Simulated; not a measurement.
# PtS2 (model structure): convergence and level of theory in optics, part 2 of 2

Aim: to see which settings the spectrum of PtS2 (model structure) depends on, and what each costs. The cell was made here by substitution or stacking, whether or not such a phase is known.

DFT, PBE, plane-wave PAW, default files, scalar-relativistic, independent-particle optical response without local fields.

So far. Step 5 (Uniaxial strain, x -2.0 %): The static polarisability goes from 6.50 to 6.14 Å, the least direct gap goes from 1.92 to 1.95 eV, the onset goes from 1.92 to 1.95 eV and the strongest peak goes from 2.10 to 2.22 eV, at 3.1 times the base run's time. Step 6 (Spin-orbit coupling): The static polarisability goes from 6.50 to 6.32 Å, the least direct gap goes from 1.92 to 1.84 eV, the onset goes from 1.92 to 1.84 eV and the strongest peak goes from 2.10 to 2.48 eV, at 11 times the base run's time.

## 7. Scissors of 0.5 eV

The gap is opened by hand; the transitions move up and the static response falls.

This step: DFT, PBE, plane-wave PAW, default files, scalar-relativistic, independent-particle optical response without local fields.

File input.yaml:

```yaml
crystal:
  lattice:
    - [3.5751667523, -3.0e-09, 0.0]
    - [-1.7875833736, 3.0961852317, 0.0]
    - [0.0, 0.0, 17.46]
  atoms:
    - { symbol: Pt, position: [0.3333333333, 0.6666666667, 0.5] }
    - { symbol: S, position: [0.0, 0.0, 0.5703456435] }
    - { symbol: S, position: [0.6666666667, 0.3333333333, 0.4296543565] }
kpoints:
  mp_grid: { grid: [9, 9, 1] }
scf:
  occupations: { method: fixed }
hamiltonian:
  xc: pbe
  pseudopotentials: { kind: paw }
output:
  optics:
    e_range: [0, 20]
    de: 0.05
    sigma: 0.1
    scissors: 0.5
    nscf_kmesh: { grid: [15, 15, 1] }
    bands: { spectra_wanted_up_to: 20 }
```

Command:

```console
$ dft run input.yaml --threads 4 --pin off --max-ram 8192MiB --backend cpu --events-out ev --progress --plain --runs-dir out
```

Numbers of over 12 decimals in the logs are rounded to 6 here.

Output:

```text
[...]
Crystal: 3 atoms, lattice volume = 193.271 Å³
Basis set: ecut = 420 eV, 3701 PW (Γ)
Bands: 19, of which v1, the nominal top of the filled ones, is band 15 counted from 1 (14 counted from 0)
[...]
k-points: 12 of 81
[...]
SCF 1 converged in 10 iterations: F = -14328.252679 eV  dr2 = 2.33e-12
[...]
SCF converged after 10 iterations
Free energy (F): -14328.252679 eV
[...]
Fermi energy:    -1.730812 eV
[...]
(head of the table of spectra)
# eps_inf(xx yy zz) = 5.039594 5.039594 2.994478
# eps_inf_bands = all
# eps_inf_summed_bands(xx yy zz) = 5.013533 5.013533 2.967407
# eps_inf_completed(xx yy zz) = 5.039594 5.039594 2.994478
# k_sum = mesh_cells
# eps2_relative_error = 0.0012
# eps_inf_relative_error = 0.0038
# f_sum_n_eff(xx yy zz) = 20.908940 20.908940 20.728928 of n_electrons = 30.000000
# f_sum_n_eff_momentum_only(xx yy zz) = 20.706990 20.706990 20.576463
# n_bands = 73
# n_bands_set_by = photon_energy
# valid_up_to_ev = 26.215918
# evaluated_top_ev = 128.450000
# all_electron_strengths = true
# band_completion = completed
# lanczos_steps = 7
# wanted_up_to_ev = 20.000000
# change_inside_cells = 0.0012 (estimated)
```

Run time: 15 s. Hardware: 4 threads of Intel Xeon Platinum 8559C (Emerald Rapids), shared host; peak memory 1.1 GiB; 57 s of CPU time.

Numbers from this step:

| Property | Result |
| --- | --- |
| static polarisability along x | 5.613 Å |
| onset (0.5 % absorbance, or the direct gap if higher) | 2.419 eV |
| strongest absorbance peak | 2.601 eV |
| peak absorbance | 22.40 % |
| least direct gap on the mesh | 2.419 eV |
| bands summed | 73 |
| spectra valid up to | 26.22 eV |
| program's estimate of the k-sum error in Im epsilon | 0.12 % |
| electrons in the f-sum | 20.91 |

The absorbance of the free sheet has structure finer than the step of the table below, so its rows give means over 1 eV, whole bins alone (the curve runs from 0 to 20 eV). Peaks (eV: height): base run 2.1: 19.1, 3.0: 15.4, 5.6: 8.82, 7.1: 18.0, 12.2: 14.4, 14.1: 9.92; scissors of 0.5 eV 2.6: 22.4, 3.5: 17.4, 6.1: 9.53, 7.6: 19.0, 12.7: 14.9.

The runs together. The absorbance of the free sheet by photon energy; means over each step:

```tsv
photon energy (eV)	base run (%)	scissors of 0.5 eV (%)
1	0	0
2	9.71	1.36
3	13.0	17.8
4	9.71	12.8
5	4.94	8.12
6	7.77	5.89
7	15.3	13.1
8	9.53	13.9
9	5.55	7.37
10	6.47	5.67
11	9.31	7.97
12	13.2	12.0
13	10.3	12.7
14	8.37	9.27
15	6.38	7.90
16	4.94	5.87
17	3.80	4.23
18	3.32	3.64
19	2.55	3.07
```

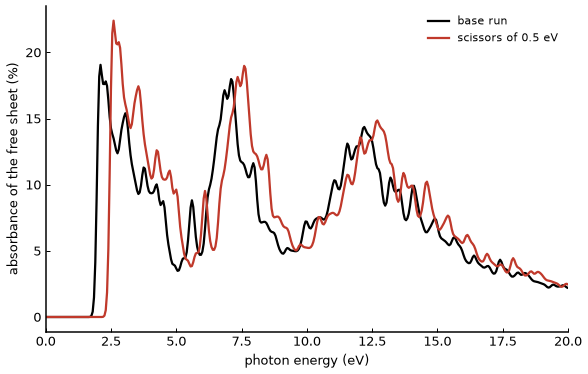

Absorbance of the free sheet, plotted against photon energy.

The static polarisability goes from 6.50 to 5.61 Å, the least direct gap goes from 1.92 to 2.42 eV, the onset goes from 1.92 to 2.42 eV and the strongest peak goes from 2.10 to 2.60 eV, at 1.5 times the base run's time.

## 8. Line width, 0.03 eV

Only the lines' width or shape changes, not the transitions.

input.yaml: that of step 7 with these lines changed.

```diff
@@ -20,4 +20,3 @@
     de: 0.05
-    sigma: 0.1
-    scissors: 0.5
+    sigma: 0.03
     nscf_kmesh: { grid: [15, 15, 1] }
```

Output:

```text
[...]
Crystal: 3 atoms, lattice volume = 193.271 Å³
Basis set: ecut = 420 eV, 3701 PW (Γ)
Bands: 19, of which v1, the nominal top of the filled ones, is band 15 counted from 1 (14 counted from 0)
[...]
k-points: 12 of 81
[...]
SCF 1 converged in 10 iterations: F = -14328.252679 eV  dr2 = 2.33e-12
[...]
SCF converged after 10 iterations
Free energy (F): -14328.252679 eV
[...]
Fermi energy:    -1.730812 eV
[...]
(head of the table of spectra)
# eps_inf(xx yy zz) = 5.676792 5.676792 3.209431
# eps_inf_bands = all
# eps_inf_summed_bands(xx yy zz) = 5.651010 5.651010 3.182723
# eps_inf_completed(xx yy zz) = 5.676792 5.676792 3.209431
# k_sum = mesh_cells
# eps2_relative_error = 0.0008
# eps_inf_relative_error = 0.0038
# f_sum_n_eff(xx yy zz) = 20.986761 20.986761 20.821952 of n_electrons = 30.000000
# f_sum_n_eff_momentum_only(xx yy zz) = 20.758933 20.758933 20.631577
# n_bands = 74
# n_bands_set_by = photon_energy
# valid_up_to_ev = 26.080633
# evaluated_top_ev = 127.850000
# all_electron_strengths = true
# band_completion = completed
# lanczos_steps = 7
# wanted_up_to_ev = 20.000000
# change_inside_cells = 0.0013 (estimated)
```

The job ended after 19 s (4 threads; peak memory 1.1 GiB; 71 s of CPU time).

Read-outs, printed or worked out from the files:

```
static polarisability along x                         : 6.498 Å
onset (0.5 % absorbance, or the direct gap if higher) : 1.919 eV
strongest absorbance peak                             : 2.056 eV
peak absorbance                                       : 24.28 %
least direct gap on the mesh                          : 1.919 eV
bands summed                                          : 74
spectra valid up to                                   : 26.08 eV
program's estimate of the k-sum error in Im epsilon   : 0.08 %
electrons in the f-sum                                : 20.99
```

The absorbance of the free sheet has structure finer than the step of the table below, so its rows give means over 1 eV, whole bins alone (the curve runs from 0 to 20 eV). Peaks (eV: height): base run 2.1: 19.1, 3.0: 15.4, 5.6: 8.82, 7.1: 18.0, 12.2: 14.4, 14.1: 9.92; line width, 0.03 eV 2.0: 24.2, 3.0: 16.5, 3.8: 12.8, 6.8: 18.4, 7.1: 19.2, 11.6: 14.5, 12.2: 15.2.

The runs together. Table of absorbance of the free sheet by photon energy; means over each step:

```tsv
photon energy (eV)	base run (%)	line width, 0.03 eV (%)
1	0	0
2	9.71	9.58
3	13.0	13.0
4	9.71	9.66
5	4.94	4.87
6	7.77	7.77
7	15.3	15.3
8	9.53	9.54
9	5.55	5.53
10	6.47	6.47
11	9.31	9.26
12	13.2	13.2
13	10.3	10.2
14	8.37	8.38
15	6.38	6.35
16	4.94	4.96
17	3.80	3.81
18	3.32	3.31
19	2.55	2.55
```

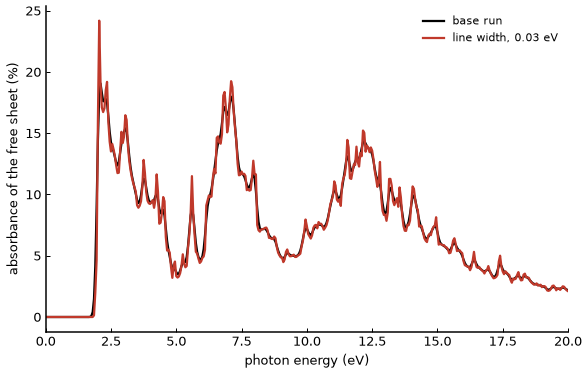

Absorbance of the free sheet against photon energy.

The static polarisability stays at 6.50 Å, the least direct gap stays at 1.92 eV, the onset stays at 1.92 eV and the strongest peak goes from 2.10 to 2.06 eV, at 1.8 times the base run's time.

## 9. Runs side by side

Times are for 4 threads of Intel Xeon Platinum 8559C (Emerald Rapids), shared host. The runs compared:

```tsv
no.	run	static polarisability along x (Å)	onset (0.5 % absorbance, or the direct gap if higher) (eV)	strongest absorbance peak (eV)	time	memory (GiB)
1	spectrum	6.502	1.919	2.102	11 s	1.1
2	functional r2SCAN	5.753	2.149	2.322	26 s	1.5
3	uniaxial strain, x -2.0 %	6.140	1.945	2.218	33 s	1.5
4	spin-orbit coupling	6.320	1.844	2.476	1.9 min	2.2
5	scissors of 0.5 eV	5.613	2.419	2.601	15 s	1.1
6	line width, 0.03 eV	6.498	1.919	2.056	19 s	1.1
```

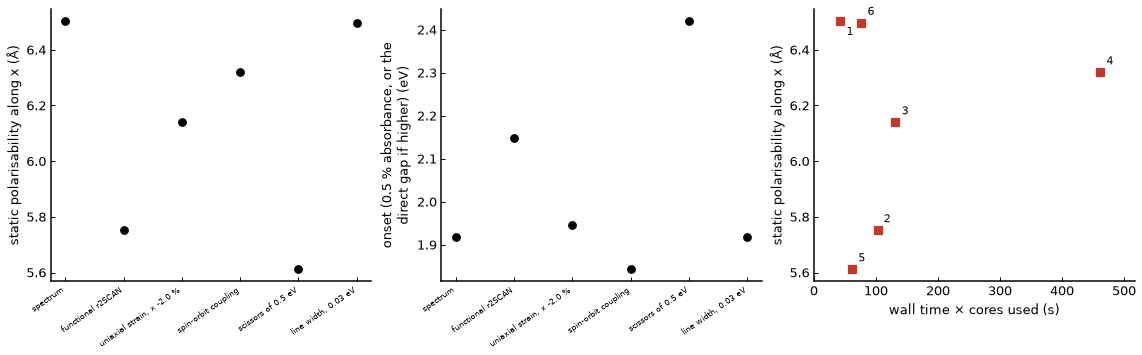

The series as plots; the last panel sets the first result against cost, with the runs numbered as in the table.

## 10. What came out

```
static polarisability along x                         : 6.50 Å
onset (0.5 % absorbance, or the direct gap if higher) : 1.92 eV
strongest absorbance peak                             : 2.10 eV
peak absorbance                                       : 19.1 %
```

The static polarisability moves most in “scissors of 0.5 eV” (-14 %), “functional r2SCAN” (-12 %) and “uniaxial strain, x -2.0 %” (-6 %). It changes by under 1 % in “line width, 0.03 eV”. Lines 0.1 eV wide carry a tail of absorption under the direct gap, past the threshold already at 1.80 eV. Across the runs of step 9 the static polarisability along x runs from 5.61 Å (scissors of 0.5 eV) to 6.50 Å (spectrum), while the wall time spans a factor of 11. Excitons and phonon-assisted transitions are missing, and so are local fields; PBE gaps are as a rule too small, which pulls the onset down and the polarisability up. In the base run ε includes the program's bounded estimate of what the bands above those summed add. Spin-orbit coupling is left out of the base run although heavy atoms are present. In the base run the cell is 17.5 Å high, and the in-plane polarisability is (ε − 1) times that height over 4π; a run in another cell uses its own height.

[Logs are printed without paths, hosts, clocks, repeated set-up lines and the standing remarks that a program may print on its own settings, such as how far it seeks lower states.]

[Hosts, paths, dates, database ids (printed as entryN), source tags and the programs' standing remarks are cut or masked in the printed files.]
